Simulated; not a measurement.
# The gap of LiBH4 (Ama2): a ladder of methods and an error budget, part 3 of 3

The study climbs from cheap functionals to G0W0 on LiBH4 (Ama2) and then asks what each convergence step is worth.

Density functionals, hybrids, G0W0, plane waves, PAW. Known limits of the many-body steps: not at the basis limit; coarse k mesh.

So far. Step 11 (G0W0, 2×4×4 mesh, 194 empty bands, screening to 90 eV): Against the run with 2×4×4 mesh, 68 empty bands, screening to 45 eV, the gap moves by +0.26 eV.

In doubt: masses and optical values from hybrid runs of this build are listed as unsure (steps 13, 16), which bears on the screening that GW takes from such a start.

### 12. G0W0, 2×4×4 mesh, 419 empty bands, screening to 150 eV

Level of this step: G0W0 on PBE, plane waves, PAW.

File input.yaml:

```yaml
crystal:
  lattice:
    - [6.395167, 0.0, 0.0]
    - [0.0, 2.815843, 2.789496]
    - [0.0, -2.815843, 2.789496]
  atoms:
    - { symbol: Li, position: [0.5, 0.005481, 0.005481] }
    - { symbol: Li, position: [0.0, 0.005481, 0.005481] }
    - { symbol: B, position: [0.75, 0.514749, 0.981264] }
    - { symbol: B, position: [0.25, 0.981264, 0.514749] }
    - { symbol: H, position: [0.594836, 0.52733, 0.163225] }
    - { symbol: H, position: [0.405164, 0.163225, 0.52733] }
    - { symbol: H, position: [0.905164, 0.52733, 0.163225] }
    - { symbol: H, position: [0.094836, 0.163225, 0.52733] }
    - { symbol: H, position: [0.75, 0.738911, 0.773245] }
    - { symbol: H, position: [0.25, 0.773245, 0.738911] }
    - { symbol: H, position: [0.75, 0.256414, 0.810946] }
    - { symbol: H, position: [0.25, 0.810946, 0.256414] }
kpoints:
  mp_grid: { grid: [2, 4, 4] }
hamiltonian:
  xc: pbe
scf:
  occupations: { method: fixed }
gw:
  n_empty_bands: 419
  ecut_chi: 150.0
  qp_bands: [v4, c4]
  qp_kpoints: band_edges
  screening: { model: contour_deformation }
```

Command:

```console
$ dft run input.yaml --threads 3 --pin off --max-ram 64512MiB --backend cuda --events-out ev --progress --plain --runs-dir out --devices 1 --max-vram 24GiB  # rebuilt from the run's record
```

Numbers of over 12 decimals in the logs are rounded to 6 here.

The program printed:

```text
GPUs: using 1 of 1 available (devices: 1).
[...]
GPU FFT provider: cuFFT
GPU libraries: cuBLAS 13.8.2, cuFFT 12.4.0, cuSOLVER 12.3.4
Crystal: 12 atoms, lattice volume = 100.465 Å³
Basis set: ecut = 420 eV, 1981 PW (Γ)
Bands: 22, of which v1, the nominal top of the filled ones, is band 10 counted from 1 (9 counted from 0)
Symmetry: 4 space group operations
[...]
k-points: 14 of 32 (time reversal used)
[...]
GPU buffer pool allocated for 32805 grid points (all kernels)
[...]
SCF iter   1: F=—  HF=-851.973997 eV  |F-HF|=—  |Δ(HF+E_count)|=         —  Δρ=1.08e-3  dr2=7.92e-4  ethr=1.77e-3  ⟨swp⟩=4.6  Hψ=1343  notcnv=0  defer=129
[...]
SCF iter   6: F=-851.974743 eV  HF=-851.974743 eV  |F-HF|=1.07e-9  |Δ(HF+E_count)|=   4.92e-8  Δρ=7.25e-7  dr2=3.76e-10  ethr=6.06e-11  ⟨swp⟩=6.4  Hψ=1622  notcnv=0
SCF 1 converged in 6 iterations: F = -851.974743 eV  dr2 = 3.76e-10
[...]
G₀W₀ screening: q 1/14
[... further progress lines ...]
[...]
SCF converged after 6 iterations
Free energy (F): -851.974743 eV
[...]
Internal energy: -851.974743 eV  (E = F + TS)
E sigma→0 (E₀):  -851.974743 eV
Fermi energy:    -2.101070 eV
[...]
--- Band table (eV; the first three rows and the last of 14) ---
  k-point 0: bands = [... 6 lower, -2.9118, -2.3305, -2.2564, -2.1805, 4.2108, 5.2121, 6.4673, 6.6497, ... 8 higher]
  k-point 1: bands = [... 6 lower, -3.1987, -2.5932, -2.5786, -2.1011, 4.8290, 5.9316, 6.3737, 7.0679, ... 8 higher]
  k-point 2: bands = [... 6 lower, -3.6539, -3.0313, -2.3852, -2.1128, 5.6223, 6.2153, 6.3263, 6.4707, ... 8 higher]
  k-point 13: bands = [... 6 lower, -3.5633, -3.5633, -3.0311, -3.0311, 4.1153, 4.1153, 6.6772, 6.6772, ... 8 higher]
[...]
bands read: the sum over 429 bands ends inside a degenerate multiplet in 4 slots, whose members it reads at an even weight; the widest, k=7: bands 429 to 430 (counted from 1) at 1/2 each
[...]
0     7     -2.9118   -16.9894     2.3640   -12.5489  0.7964    -5.0408    -4.9884  root
     0     8     -2.3305   -17.1758     2.1353   -13.0101  0.8017    -4.4059    -4.3609  root
     0     9     -2.2564   -17.1484     2.1041   -13.0458  0.8025    -4.2975    -4.2550  root
     0    10     -2.1805   -17.0884     2.0839   -13.0147  0.8028    -4.2124    -4.1704  root
     0    11      4.2108    -3.8435    -3.3069    -7.9814  0.8478     5.0470     5.0418  root
     0    12      5.2121    -4.8624    -3.5903    -9.3235  0.8371     6.0894     6.0829  root
     0    13      6.4673    -3.8837    -3.5718    -8.4711  0.8432     7.4917     7.4828  root
     0    14      6.6497    -3.5191    -3.6738    -8.3622  0.8424     7.8312     7.8190  root
     1     7     -3.1987   -16.9678     2.4170   -12.4621  0.7948    -5.3418    -5.2874  root
     1     8     -2.5932   -16.9682     2.1876   -12.7251  0.8009    -4.6964    -4.6486  root
     1     9     -2.5786   -16.9205     2.1941   -12.6970  0.8004    -4.6545    -4.6080  root
     1    10     -2.1011   -17.2190     2.0802   -13.1594  0.8025    -4.1217    -4.0804  root
     1    11      4.8290    -3.8625    -3.3545    -8.0397  0.8460     5.6572     5.6517  root
     1    12      5.9316    -4.6401    -3.6618    -9.2218  0.8343     6.8592     6.8515  root
     1    13      6.3737    -3.7566    -3.5808    -8.3840  0.8421     7.4299     7.4203  root
     1    14      7.0679    -4.0967    -3.6914    -8.8186  0.8345     8.1091     8.0984  root
     2     7     -3.6539   -16.4620     2.4971   -11.7989  0.7943    -5.8827    -5.8199  root
     2     8     -3.0313   -16.6737     2.2719   -12.3047  0.7992    -5.1815    -5.1285  root
     2     9     -2.3852   -17.1689     2.1901   -12.9572  0.8003    -4.4520    -4.4067  root
     2    10     -2.1128   -17.1744     2.0723   -13.1291  0.8025    -4.1270    -4.0859  root
     2    11      5.6223    -3.7155    -3.4145    -7.9719  0.8442     6.4704     6.4643  root
     2    12      6.2153    -4.2778    -3.5372    -8.7977  0.8391     7.2064     7.1980  root
     2    13      6.3263    -3.8579    -3.5828    -8.4075  0.8367     7.3021     7.2931  root
     2    14      6.4707    -4.2801    -3.7383    -9.1005  0.8343     7.5640     7.5528  root
[...]
13     7     -3.5633   -16.5920     2.5292   -11.9179  0.7927    -5.7701    -5.7082  root
    13     8     -3.5633   -16.5920     2.5292   -11.9179  0.7927    -5.7701    -5.7082  root
    13     9     -3.0311   -16.5430     2.2551   -12.2114  0.7995    -5.1593    -5.1076  root
    13    10     -3.0311   -16.5430     2.2551   -12.2114  0.7995    -5.1593    -5.1076  root
    13    11      4.1153    -3.7332    -3.1770    -7.6560  0.8485     4.8653     4.8611  root
    13    12      4.1153    -3.7332    -3.1770    -7.6560  0.8485     4.8653     4.8611  root
    13    13      6.6772    -3.6199    -3.5536    -8.0945  0.8407     7.6058     7.5982  root
    13    14      6.6772    -3.6199    -3.5536    -8.0945  0.8407     7.6058     7.5982  root
```

Elapsed: 12 s, on 1 × NVIDIA H100 80GB HBM3 (shared by 3 runs) with 3 threads of AMD EPYC 7R13 (Zen 3), shared host; peak memory 1.6 GiB.

Numbers from this step:

- bands summed: 429
- RPA ε∞ on this mesh (eigenvalues): 2.405, 2.410, 2.411
- plane waves in the screening matrix: 409
- q-points in the mesh: 32
- G0W0 gap on the mesh: 8.097 eV
- k of the valence top: 0, 0, 0.25
- k of the conduction bottom: 0, -0.5, -0.5
- starting gap on the mesh: 5.416 eV
- Z at the valence top: 0.8025
- Z at the conduction bottom: 0.8537
- least direct G0W0 gap on the computed points: 8.982 eV

Against the run with 2×4×4 mesh, 194 empty bands, screening to 90 eV, the gap moves by +0.19 eV.

Limits: finite bands, cutoff and mesh; coarse k mesh. v1 is the top filled band, c1 the lowest empty one. The levels before and after the correction (eV, zero at the valence-band top of each column):

|  | conduction bottom | valence top |
| --- | --- | --- |
| Kohn-Sham | 5.42 | 0.00 |
| G0W0 | 8.10 | 0.00 |

|  | level | occupation | energy (eV) |
| --- | --- | --- | --- |
| Kohn-Sham | (0 0 0.25) v3 | 2 | -0.492 |
| Kohn-Sham | (0 0 0.25) v2 | 2 | -0.478 |
| Kohn-Sham | (0 0 0.25) v1 | 2 | 0.000 |
| Kohn-Sham | (0 0 0.25) c1 | 0 | 6.930 |
| Kohn-Sham | (0 0 0.25) c2 | 0 | 8.033 |
| Kohn-Sham | (0 0 0.25) c3 | 0 | 8.475 |
| Kohn-Sham | (0 -0.5 -0.5) v3 | 2 | -1.155 |
| Kohn-Sham | (0 -0.5 -0.5) v2 | 2 | -1.081 |
| Kohn-Sham | (0 -0.5 -0.5) v1 | 2 | -0.789 |
| Kohn-Sham | (0 -0.5 -0.5) c1 | 0 | 5.416 |
| Kohn-Sham | (0 -0.5 -0.5) c2 | 0 | 5.673 |
| Kohn-Sham | (0 -0.5 -0.5) c3 | 0 | 7.013 |
| G0W0 | (0 0 0.25) v3 | 2 | -0.568 |
| G0W0 | (0 0 0.25) v2 | 2 | -0.528 |
| G0W0 | (0 0 0.25) v1 | 2 | 0.000 |
| G0W0 | (0 0 0.25) c1 | 0 | 9.732 |
| G0W0 | (0 0 0.25) c2 | 0 | 10.932 |
| G0W0 | (0 0 0.25) c3 | 0 | 11.501 |
| G0W0 | (0 -0.5 -0.5) v3 | 2 | -1.309 |
| G0W0 | (0 -0.5 -0.5) v2 | 2 | -1.215 |
| G0W0 | (0 -0.5 -0.5) v1 | 2 | -0.885 |
| G0W0 | (0 -0.5 -0.5) c1 | 0 | 8.097 |
| G0W0 | (0 -0.5 -0.5) c2 | 0 | 8.402 |
| G0W0 | (0 -0.5 -0.5) c3 | 0 | 9.840 |

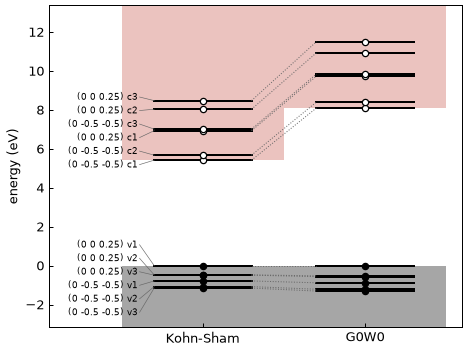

Levels before and after the correction. Shaded: valence and conduction bands. Filled marks are occupied levels, open marks empty ones.

How the two edges are built up, in eV (the quasiparticle level is the starting level plus Σx plus Σc less Vxc):

| run | edge | start | Σx | Σc | Vxc | Z | QP |
| --- | --- | --- | --- | --- | --- | --- | --- |
| 78 bands | valence top | -2.10 | -17.22 | 2.69 | -13.16 | 0.81 | -3.47 |
| 78 bands | conduction bottom | 3.31 | -3.34 | -2.93 | -7.14 | 0.85 | 4.18 |
| 204 bands | valence top | -2.10 | -17.22 | 2.32 | -13.16 | 0.80 | -3.85 |
| 204 bands | conduction bottom | 3.31 | -3.34 | -3.04 | -7.14 | 0.85 | 4.07 |
| 429 bands | valence top | -2.10 | -17.22 | 2.08 | -13.16 | 0.80 | -4.08 |
| 429 bands | conduction bottom | 3.31 | -3.34 | -3.09 | -7.14 | 0.85 | 4.02 |

### 13. G0W0@HSE06, 2×4×4 mesh, 419 empty bands, screening to 150 eV

The same correction from a different start measures what one shot leaves open.

This step: G0W0 on HSE06, plane waves, PAW.

input.yaml: that of step 12 with these lines changed.

```diff
@@ -21,3 +21,3 @@
 hamiltonian:
-  xc: pbe
+  xc: hse06
 scf:
```

The program printed:

```text
GPUs: using 1 of 1 available (devices: 1).
[...]
GPU FFT provider: cuFFT
GPU libraries: cuBLAS 13.8.2, cuFFT 12.4.0, cuSOLVER 12.3.4
Crystal: 12 atoms, lattice volume = 100.465 Å³
Basis set: ecut = 420 eV, 1981 PW (Γ)
Bands: 22, of which v1, the nominal top of the filled ones, is band 10 counted from 1 (9 counted from 0)
Symmetry: 4 space group operations
[...]
k-points: 14 of 32 (time reversal used)
[...]
0    13      6.9193    -3.7573    -3.3103    -7.8707  0.8645     7.7267     7.7225  root
     0    14      7.1793    -3.4293    -3.3946    -7.7333  0.8636     8.0941     8.0886  root
[...]
13    11      4.4407    -3.5300    -2.9757    -7.1177  0.8692     5.0549     5.0528  root
    13    12      4.4407    -3.5300    -2.9757    -7.1177  0.8692     5.0549     5.0528  root
    13    13      7.1217    -3.4546    -3.2913    -7.4535  0.8625     7.8326     7.8292  root
    13    14      7.1217    -3.4546    -3.2913    -7.4535  0.8625     7.8326     7.8292  root
[key lines of the parts left out:]
Free energy (F): -852.734629 eV
Fermi energy:    -2.994424 eV
```

Elapsed: 43 s, on 1 × NVIDIA H100 80GB HBM3 (shared by 3 runs) with 3 threads; peak memory 1.9 GiB.

Numbers from this step:

- bands summed: 429
- RPA ε∞ on this mesh (eigenvalues): 2.192, 2.198, 2.198
- plane waves in the screening matrix: 409
- G0W0 gap on the mesh: 8.667 eV
- k of the valence top: 0, 0, 0.25
- k of the conduction bottom: 0, -0.5, -0.5
- starting gap on the mesh: 6.607 eV
- least direct G0W0 gap on the computed points: 9.585 eV

Against the run with 2×4×4 mesh, 419 empty bands, screening to 150 eV on PBE, the gap moves by +0.57 eV, while the start moved by +1.19 eV.

### 14. G0W0@PBE, 2×4×4 mesh, 419 empty bands, screening to 150 eV, plasmon pole

A plasmon pole stands in for the full frequency dependence of the screening; this run shows what that costs in accuracy.

This step: G0W0 on PBE, plane waves, PAW.

input.yaml: that of step 13 with these lines changed.

```diff
@@ -21,3 +21,3 @@
 hamiltonian:
-  xc: hse06
+  xc: pbe
 scf:
@@ -29,2 +29,2 @@
   qp_kpoints: band_edges
-  screening: { model: contour_deformation }
+  screening: { model: godby_needs }
```

The program printed:

```text
GPUs: using 1 of 1 available (devices: 1).
[...]
GPU FFT provider: cuFFT
GPU libraries: cuBLAS 13.8.2, cuFFT 12.4.0, cuSOLVER 12.3.4
Crystal: 12 atoms, lattice volume = 100.465 Å³
Basis set: ecut = 420 eV, 1981 PW (Γ)
Bands: 22, of which v1, the nominal top of the filled ones, is band 10 counted from 1 (9 counted from 0)
Symmetry: 4 space group operations
[...]
k-points: 14 of 32 (time reversal used)
[...]
0    14      6.6497    -3.5191    -3.6224    -8.3622  0.8455     7.8808     7.8704  root
[...]
13    11      4.1153    -3.7332    -3.1373    -7.6560  0.8506     4.9045     4.9007  root
    13    12      4.1153    -3.7332    -3.1373    -7.6560  0.8506     4.9045     4.9007  root
    13    13      6.6772    -3.6199    -3.5041    -8.0945  0.8442     7.6544     7.6477  root
    13    14      6.6772    -3.6199    -3.5041    -8.0945  0.8442     7.6544     7.6477  root
[key lines of the parts left out:]
SCF converged after 6 iterations
Free energy (F): -851.974743 eV
Fermi energy:    -2.101070 eV
```

It took 20 s on 1 × NVIDIA H100 80GB HBM3 (shared by 3 runs) with 3 threads; peak memory 2.2 GiB; 38 s of CPU time.

Numbers from this step:

```yaml
bands_summed: 429
plasmon_pole_fit_frequency: 16.57 eV
rpa_eps_infinity_on_this_mesh_eigenvalues: 2.405, 2.410, 2.411
plane_waves_in_the_screening_matrix: 409
g0w0_gap_on_the_mesh: 8.045 eV
k_of_the_valence_top: 0, 0, 0.25
k_of_the_conduction_bottom: 0, -0.5, -0.5
starting_gap_on_the_mesh: 5.416 eV
least_direct_g0w0_gap_on_the_computed_points: 8.950 eV
```

Against the run with 2×4×4 mesh, 419 empty bands, screening to 150 eV, the gap moves by −0.05 eV.

### 15. G0W0@PBE, 2×4×4 mesh, 621 empty bands, screening to 195 eV, hard PAW files

Other atomic data (hard PAW) test the pseudisation: the cutoff goes from 420 to 800 eV, with the same valence electrons. Bands and screening cutoff change too, so the step is no clean test of the files.

input.yaml: that of step 14 with these lines changed.

```diff
@@ -22,2 +22,3 @@
   xc: pbe
+  pseudopotentials: { kind: paw, source: dft }
 scf:
@@ -25,6 +26,6 @@
 gw:
-  n_empty_bands: 419
-  ecut_chi: 150.0
+  n_empty_bands: 621
+  ecut_chi: 195.0
   qp_bands: [v4, c4]
   qp_kpoints: band_edges
-  screening: { model: godby_needs }
+  screening: { model: contour_deformation }
```

The program printed:

```text
GPUs: using 1 of 1 available (devices: 1).
[...]
GPU FFT provider: cuFFT
GPU libraries: cuBLAS 13.8.2, cuFFT 12.4.0, cuSOLVER 12.3.4
Crystal: 12 atoms, lattice volume = 100.465 Å³
Basis set: ecut = 800 eV, 5153 PW (Γ)
Bands: 22, of which v1, the nominal top of the filled ones, is band 10 counted from 1 (9 counted from 0)
Symmetry: 4 space group operations
[...]
k-points: 14 of 32 (time reversal used)
[...]
0    14      6.6029    -3.5165    -3.7026    -8.3609  0.8423     7.7565     7.7448  root
[...]
13    11      4.0694    -3.7322    -3.2041    -7.6558  0.8484     4.7929     4.7890  root
    13    12      4.0694    -3.7322    -3.2041    -7.6558  0.8484     4.7929     4.7890  root
    13    13      6.6317    -3.6182    -3.5848    -8.0935  0.8406     7.5292     7.5221  root
    13    14      6.6317    -3.6182    -3.5848    -8.0935  0.8406     7.5292     7.5221  root
[key lines of the parts left out:]
SCF converged after 7 iterations
Free energy (F): -851.961544 eV
Fermi energy:    -2.146868 eV
```

The job ended after 18 s (1 × NVIDIA H100 80GB HBM3 (shared by 3 runs) with 3 threads; peak memory 2.7 GiB; 33 s of CPU time).

This step gave:

| Quantity | Value |
| --- | --- |
| bands summed | 631 |
| RPA ε∞ on this mesh (eigenvalues) | 2.405, 2.409, 2.411 |
| plane waves in the screening matrix | 635 |
| G0W0 gap on the mesh | 8.157 eV |
| k of the valence top | 0, 0, 0.25 |
| k of the conduction bottom | 0, -0.5, -0.5 |
| starting gap on the mesh | 5.416 eV |
| least direct G0W0 gap on the computed points | 9.033 eV |

Against the run with 2×4×4 mesh, 419 empty bands, screening to 150 eV, the gap moves by +0.06 eV.

### 16. G0W0@PBE0, 2×4×4 mesh, 419 empty bands, screening to 150 eV

This step: G0W0 on PBE0, plane waves, PAW.

input.yaml: that of step 15 with these lines changed.

```diff
@@ -21,4 +21,3 @@
 hamiltonian:
-  xc: pbe
-  pseudopotentials: { kind: paw, source: dft }
+  xc: pbe0
 scf:
@@ -26,4 +25,4 @@
 gw:
-  n_empty_bands: 621
-  ecut_chi: 195.0
+  n_empty_bands: 419
+  ecut_chi: 150.0
   qp_bands: [v4, c4]
```

The program printed:

```text
GPUs: using 1 of 1 available (devices: 1).
[...]
GPU FFT provider: cuFFT
GPU libraries: cuBLAS 13.8.2, cuFFT 12.4.0, cuSOLVER 12.3.4
Crystal: 12 atoms, lattice volume = 100.465 Å³
Basis set: ecut = 420 eV, 1981 PW (Γ)
Bands: 22, of which v1, the nominal top of the filled ones, is band 10 counted from 1 (9 counted from 0)
Symmetry: 4 space group operations
[...]
k-points: 14 of 32 (time reversal used)
[...]
0    13      7.2798    -3.7490    -3.2016    -7.4974  0.8724     7.8282     7.8266  root
     0    14      7.5454    -3.4247    -3.2816    -7.3597  0.8716     8.2012     8.1987  root
[...]
13    11      4.7885    -3.5176    -2.8801    -6.7536  0.8770     5.1450     5.1444  root
    13    12      4.7885    -3.5176    -2.8801    -6.7536  0.8770     5.1450     5.1444  root
    13    13      7.4796    -3.4441    -3.1818    -7.0803  0.8707     7.9352     7.9340  root
    13    14      7.4796    -3.4441    -3.1818    -7.0803  0.8707     7.9352     7.9340  root
[key lines of the parts left out:]
Free energy (F): -852.944079 eV
Fermi energy:    -3.392285 eV
```

It took 30 s on 1 × NVIDIA H100 80GB HBM3 (shared by 3 runs) with 3 threads; peak memory 1.9 GiB; 40 s of CPU time.

Numbers from this step:

```yaml
bands_summed: 429
rpa_eps_infinity_on_this_mesh_eigenvalues: 2.123, 2.128, 2.129
plane_waves_in_the_screening_matrix: 409
g0w0_gap_on_the_mesh: 8.883 eV
k_of_the_valence_top: 0, 0, 0.25
k_of_the_conduction_bottom: 0, -0.5, -0.5
starting_gap_on_the_mesh: 7.344 eV
least_direct_g0w0_gap_on_the_computed_points: 9.813 eV
```

Against the run with 2×4×4 mesh, 419 empty bands, screening to 150 eV on HSE06, the gap moves by +0.22 eV, while the start moved by +0.74 eV.

### 17. The ladder

Times are wall times on 1 × NVIDIA H100 80GB HBM3 (shared by 3 runs) with 3 threads of AMD EPYC 7R13 (Zen 3), shared host, good to a factor of about two. G0W0 rows are gaps on the mesh, lowered by the amount that the mesh misses the start's edges, a rough step that assumes the same correction there.

| level | gap (eV) | least direct gap (eV) | time |
| --- | --- | --- | --- |
| PBE | 5.41 | 6.21 | 3.2 s |
| LDA | 4.96 | 5.80 | 2.6 s |
| PBEsol | 5.16 | 5.98 | 2.4 s |
| r2SCAN | 5.79 | 6.62 | 2.7 s |
| HSE06 | 6.60 | 7.47 | 12 s |
| PBE0 | 7.33 | 8.22 | 21 s |
| DDH-PBE0 | 8.41 | 9.33 | 13 s |
| G0W0@PBE (68 empty bands) | 7.64 | - | 9.1 s |
| G0W0@PBE (194 empty bands) | 7.90 | - | 12 s |
| G0W0@PBE (419 empty bands) | 8.09 | - | 12 s |
| G0W0@HSE06 (419 empty bands) | 8.66 | - | 43 s |
| G0W0@PBE (419 empty bands, plasmon pole) | 8.04 | - | 20 s |
| G0W0@PBE (621 empty bands, hard PAW) | 8.15 | - | 18 s |
| G0W0@PBE0 (419 empty bands) | 8.87 | - | 30 s |

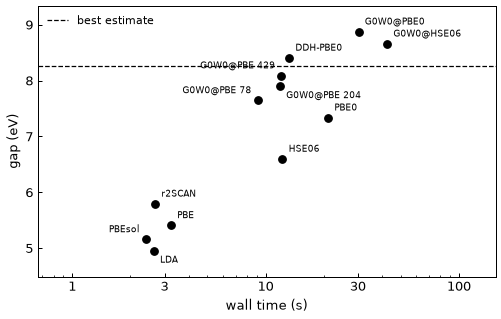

Result against wall time.

### 18. Adding up the best estimate

| term | eV | running total (eV) |
| --- | --- | --- |
| G0W0 on the mesh, top rung | 8.097 | 8.097 |
| to the limit, by a line in one over the bands through the two top rungs | +0.169 | 8.266 |
| band edges off the mesh | −0.008 | 8.258 |

Changes that are not added in, each against a run with equal bands and cutoff:

| change | eV |
| --- | --- |
| start HSE06 | +0.57 |
| plasmon pole in place of full frequency | −0.05 |
| start PBE0 | +0.79 |

### 19. What came out

| Item | Value |
| --- | --- |
| PBE gap | 5.41 eV, indirect |
| HSE06 | 6.60 eV |
| PBE0 | 7.33 eV |
| DDH-PBE0 | 8.41 eV |
| G0W0, top rung on the mesh | 8.10 eV |
| best estimate, G0W0@PBE | 8.26 eV |
| GW settings of the top rung | 2×4×4 mesh, 419 empty bands, screening to 150 eV |
| known limits | one-shot GW, static lattice; one k mesh, untested; coarse k mesh |

What this shows: The best estimate for G0W0@PBE is 8.26 eV, indirect by PBE, against 5.41 eV at the start. The pair of rungs below gives a limit −0.19 eV away. On hard PAW files with 631 bands the gap on the mesh is 8.16 eV, against a limit of 8.27 eV on default PAW files; that run is itself short of its own limit, so the pair doesn't isolate the files. Of the changes left open the largest, +0.79 eV, comes from starting at PBE0. Among the functionals DDH-PBE0 comes nearest: +0.15 eV from the estimate. The RPA ε∞ on the GW mesh averages 2.4 against 2.6 from perturbation theory, which takes a denser mesh of its own and holds the xc response as well. All runs took 3.5 min, 68 % of it in G0W0. The 2×4×4 mesh is coarse for this cell (its supercell is 13 Å along the shortest edge). The RPA ε∞ on it, from the PBE start, is 2.41; such meshes misread the long-range screening, most where the gap is narrow.

[Paths, hosts, dates, memory and timing lines, banners, echoed tables and standing remarks are left out of the program output.]

[Logs are printed without paths, hosts, clocks, repeated set-up lines and the standing remarks that a program may print on its own settings, such as how far it seeks lower states.]

[Runs of the session that timed out or met a known fault of the program may be left out.]

[Cells called generated may have been cut or substituted from an entry of the Crystallography Open Database or the Materials Project.]

[Hosts, paths, dates, database ids (printed as entryN), source tags and the programs' standing remarks are cut or masked in the printed files.]
